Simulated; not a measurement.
# CHSi (doublet): from Hartree-Fock to the top rungs at scale of all distances = 1.000, 6-31G, part 2 of 2

Gaussian basis; 6-31G, core rule «outside noble gas», up to 6 orbitals frozen. The steps go on from the part before.

## Step 13: CASSCF and MRCISD+Q, 9 electrons in 9 orbitals

File in.yaml:

```yaml
crystal:
  periodic: [false, false, false]
  atoms:
    - {symbol: Si, position_ang: [0.000000, 0.000000, 1.481442]}
    - {symbol: C, position_ang: [0.000000, 0.000000, -0.201009]}
    - {symbol: H, position_ang: [0.000000, 0.000000, -1.280432]}
basis:
  gaussian: {orbitals: 6-31G}
magnetization: {spin_polarized: false, initial_magnetization: 1}
correlation: {method: fic_mrcisd_q, electrons: outside_noble_gas, active_space: {window: {electrons: 9, orbitals: 9}, shells: [{species: C, l: s, shell: 2}, {species: C, l: p, shell: 2}, {species: H, l: s, shell: 1}, {species: Si, l: s, shell: 3}, {species: Si, l: p, shell: 3}]}}
```

On the command line:

```bash
> dft run in.yaml --threads 1 --pin off --events-out ev --progress --plain --max-ram 2393MiB
```

The program printed (excerpt; [...] marks lines left out):

```text
Functional definition: HF
  name "HF"
  cite "Fock, Z. Phys. 61, 126 (1930) doi:10.1007/BF01340294"
  parent pbe
[...]
496 factors; integrals over basis functions are off by at most 5.3e-8 eV
[...]
mean field -8903.35286203 eV, -327.1921827705 hartree, gradient 2.1e-6 eV, S^2 0.750000; 9 other end points of the search recorded, 0 dependent functions left out
reference -8903.35286203 eV, -327.1921827705 hartree; 11, 10 occupied and 13, 14 virtual orbitals, 496 factors
state -8906.29706813 eV, -327.3003803487 hartree
contracted CI cycle   1: correlation 0.00000000 eV, 0.0000000000 hartree, residual 7.19e0 eV
contracted CI cycle   2: correlation -0.99920150 eV, -0.0367199779 hartree, residual 1.68e0 eV
contracted CI cycle   3: correlation -1.04804596 eV, -0.0385149785 hartree, residual 4.01e-1 eV
contracted CI cycle   4: correlation -1.05080798 eV, -0.0386164810 hartree, residual 1.04e-1 eV
contracted CI cycle   5: correlation -1.05100316 eV, -0.0386236536 hartree, residual 2.63e-2 eV
contracted CI cycle   6: correlation -1.05101589 eV, -0.0386241214 hartree, residual 7.31e-3 eV
contracted CI cycle   7: correlation -1.05101682 eV, -0.0386241558 hartree, residual 1.93e-3 eV
contracted CI cycle   8: correlation -1.05101689 eV, -0.0386241582 hartree, residual 5.05e-4 eV
state -8906.29706813 eV, -327.3003803487 hartree; corrected -8907.37417673 eV, -327.3399633596 hartree
Total energy: -8907.37417673 eV, -327.3399633596 hartree
Checks for a lower state left out: starts, orbital_swaps
```

Run time: 5 s. Hardware: 1 thread of Arm Neoverse V1, shared host; peak memory 0.32 GiB.

From the report: 3,960 determinants; active occupations 1.98, 1.97, 1.96, 1.91, 0.98, 0.10, 0.05, 0.03, 0.02.

## Step 14: CASSCF and NEVPT2, 9 electrons in 9 orbitals

File in.yaml:

```yaml
crystal:
  periodic: [false, false, false]
  atoms:
    - {symbol: Si, position_ang: [0.000000, 0.000000, 1.481442]}
    - {symbol: C, position_ang: [0.000000, 0.000000, -0.201009]}
    - {symbol: H, position_ang: [0.000000, 0.000000, -1.280432]}
basis:
  gaussian: {orbitals: 6-31G}
magnetization: {spin_polarized: false, initial_magnetization: 1}
correlation: {method: sc_nevpt2, electrons: outside_noble_gas, active_space: {window: {electrons: 9, orbitals: 9}, shells: [{species: C, l: s, shell: 2}, {species: C, l: p, shell: 2}, {species: H, l: s, shell: 1}, {species: Si, l: s, shell: 3}, {species: Si, l: p, shell: 3}]}}
```

Launched as before.

The program printed (excerpt; [...] marks lines left out):

```text
Functional definition: HF
  name "HF"
  cite "Fock, Z. Phys. 61, 126 (1930) doi:10.1007/BF01340294"
  parent pbe
[...]
496 factors; integrals over basis functions are off by at most 5.3e-8 eV
[...]
mean field -8903.35286203 eV, -327.1921827705 hartree, gradient 2.1e-6 eV, S^2 0.750000; 9 other end points of the search recorded, 0 dependent functions left out
reference -8903.35286203 eV, -327.1921827705 hartree; 11, 10 occupied and 13, 14 virtual orbitals, 496 factors
state -8906.29706813 eV, -327.3003803487 hartree
state -8906.29706813 eV, -327.3003803487 hartree; corrected -8907.08976357 eV, -327.3295113689 hartree
Total energy: -8907.08976357 eV, -327.3295113689 hartree
Checks for a lower state left out: starts, orbital_swaps
```

Run time: 3.5 s. Hardware: 1 thread of Arm Neoverse V1, shared host.

From the report: 3,960 determinants; active occupations 1.98, 1.97, 1.96, 1.91, 0.98, 0.10, 0.05, 0.03, 0.02.

## Step 15: Full CI

File in.yaml:

```yaml
crystal:
  periodic: [false, false, false]
  atoms:
    - {symbol: Si, position_ang: [0.000000, 0.000000, 1.481442]}
    - {symbol: C, position_ang: [0.000000, 0.000000, -0.201009]}
    - {symbol: H, position_ang: [0.000000, 0.000000, -1.280432]}
basis:
  gaussian: {orbitals: 6-31G}
magnetization: {spin_polarized: false, initial_magnetization: 1}
correlation: {method: fci, electrons: outside_noble_gas}
```

Launched as before.

The program printed (excerpt; [...] marks lines left out):

```text
Functional definition: HF
  name "HF"
  cite "Fock, Z. Phys. 61, 126 (1930) doi:10.1007/BF01340294"
  parent pbe
[...]
496 factors; integrals over basis functions are off by at most 5.3e-8 eV
[...]
mean field -8903.35286203 eV, -327.1921827705 hartree, gradient 2.1e-6 eV, S^2 0.750000; 9 other end points of the search recorded, 0 dependent functions left out
[...]
determinant -8903.35286203 eV, -327.1921827705 hartree, with singles and doubles -8907.20768145 eV, -327.3338447712 hartree
determinant -8901.12176489 eV, -327.1101914627 hartree, with singles and doubles -8906.16428360 eV, -327.2955006072 hartree
6 core orbitals not correlated: weight in the atoms' cores, before any rotation towards them, 1.000 or more for the frozen orbitals, at most 0.000 for the correlated occupied ones
reference -8903.35286203 eV, -327.1921827705 hartree; 5, 4 occupied and 13, 14 virtual orbitals, 496 factors
state -8907.39135039 eV, -327.3405944803 hartree
Total energy: -8907.39135039 eV, -327.3405944803 hartree
```

Run time: 1.7 min. Hardware: 1 thread of Arm Neoverse V1, shared host; peak memory 0.86 GiB.

From the report: 6,554,240 determinants, symmetry B2.

## Step 16: How many determinants matter

Natural occupations of the FCI state about the gap (report; correlated orbitals 1 to 10): 1.973, 1.968, 1.937, 1.886, 0.977, 0.113, 0.053, 0.034, 0.022, 0.009. The count of effectively unpaired electrons, Σ n²(2 − n)², is 1.13; a single determinant of this spin has 1.

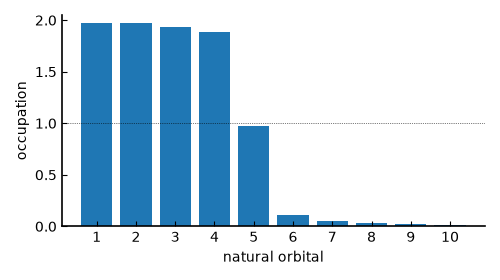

Natural occupations of the FCI state.

## Step 17: The ladder

The yardstick is full CI for this spin, exact in this basis with these frozen cores. Rows without a time come out of other runs: HF, MP2 and CCSD of CCSD(T), CCSDT of CCSDT(Q), CASSCF and MRCISD of the multireference runs.

Differences are taken before rounding.

```
          method  energy from the lowest RHF (kcal/mol)  from FCI (kcal/mol)     time
             RHF                                   0.00               +93.13         
             UHF                                  -6.04               +87.09         
            RMP2                                 -76.23               +16.90         
            UMP2                                 -65.98               +27.15         
            CISD                                 -83.01               +10.12   0.81 s
           RCCSD                                 -88.93                +4.20         
           UCCSD                                 -89.39                +3.75         
        RCCSD(T)                                 -92.13                +1.00   0.93 s
        UCCSD(T)                                 -91.99                +1.14    1.6 s
         BCCD(T)                                 -92.08                +1.06    1.1 s
          RCCSDT                                 -92.69                +0.44         
          UCCSDT                                 -92.74                +0.39         
          CISDTQ                                 -92.59                +0.54      7 s
       RCCSDT(Q)                                 -93.08                +0.05    4.1 s
       UCCSDT(Q)                                 -93.10                +0.03    4.8 s
         RCCSDTQ                                 -93.08                +0.05     38 s
     CASSCF pair                                 -17.99               +75.14         
     MRCISD pair                                 -85.92                +7.21         
   MRCISD+Q pair                                 -91.43                +1.70    1.2 s
  CASSCF valence                                 -67.90               +25.23         
  NEVPT2 valence                                 -86.18                +6.95    3.5 s
  MRCISD valence                                 -92.13                +1.00         
MRCISD+Q valence                                 -92.73                +0.40      5 s
             FCI                                 -93.13                    0  1.7 min
```

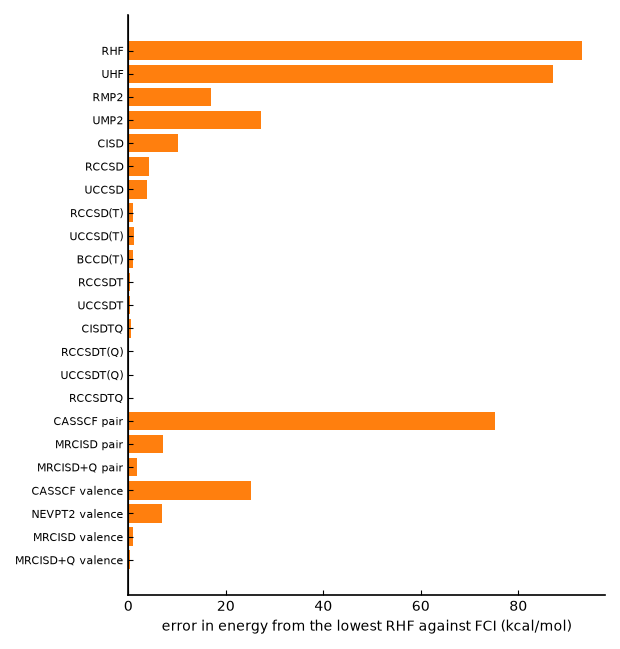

Deviations from FCI, method by method.

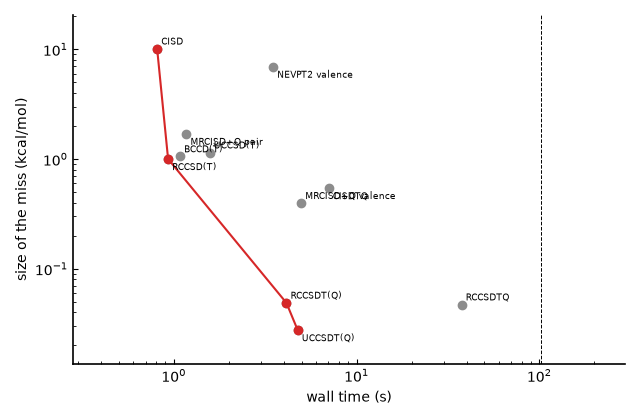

Miss against cost. Red marks the levels that no quicker level drawn beats (of those quicker than the yardstick), and the dashed line is the time of FCI. Times are from a shared host.

Not comparable, so not listed: CASSCF and NEVPT2, 3 electrons in 3 orbitals (they don't share determinant, frozen orbitals or solution with the rows shown, or repeat one).

## Step 18: What came out

This closing draws on all 2 parts.

```
                         quantity                                                                                    value
         FCI below the RHF energy                                                                               -4.0385 eV
                    RMP2 from FCI                                                                          +16.90 kcal/mol
                    UMP2 from FCI                                                                          +27.15 kcal/mol
                   RCCSD from FCI                                                                           +4.20 kcal/mol
                RCCSD(T) from FCI                                                                           +1.00 kcal/mol
                UCCSD(T) from FCI                                                                           +1.14 kcal/mol
               RCCSDT(Q) from FCI                                                                           +0.05 kcal/mol
               UCCSDT(Q) from FCI                                                                           +0.03 kcal/mol
           MRCISD+Q pair from FCI                                                                           +1.70 kcal/mol
          NEVPT2 valence from FCI                                                                           +6.95 kcal/mol
        MRCISD+Q valence from FCI                                                                           +0.40 kcal/mol
levels within 1 kcal/mol (43 meV)  RCCSDT, UCCSDT, CISDTQ, RCCSDT(Q), UCCSDT(Q), RCCSDTQ, MRCISD valence, MRCISD+Q valence
                    T1 diagnostic                                                                                    0.025
   effectively unpaired electrons                                                                                     1.13
```

What this shows: RCCSD(T) misses by +1.00 kcal/mol, 1.1 % of the correlation energy. One determinant dominates. Of the multireference levels listed MRCISD+Q valence comes nearest in total energy (+0.40 kcal/mol), which doesn't show that its space is the better one. These misses are within one basis, not against nature; the frozen cores of restricted and unrestricted runs differ, which can shift their rows.

For cost: UCCSDT(Q) gets within 0.03 kcal/mol in 4.8 s, where FCI took 1.7 min; the quickest level in the cost chart, CISD, takes 0.81 s and misses by 10.12 kcal/mol.
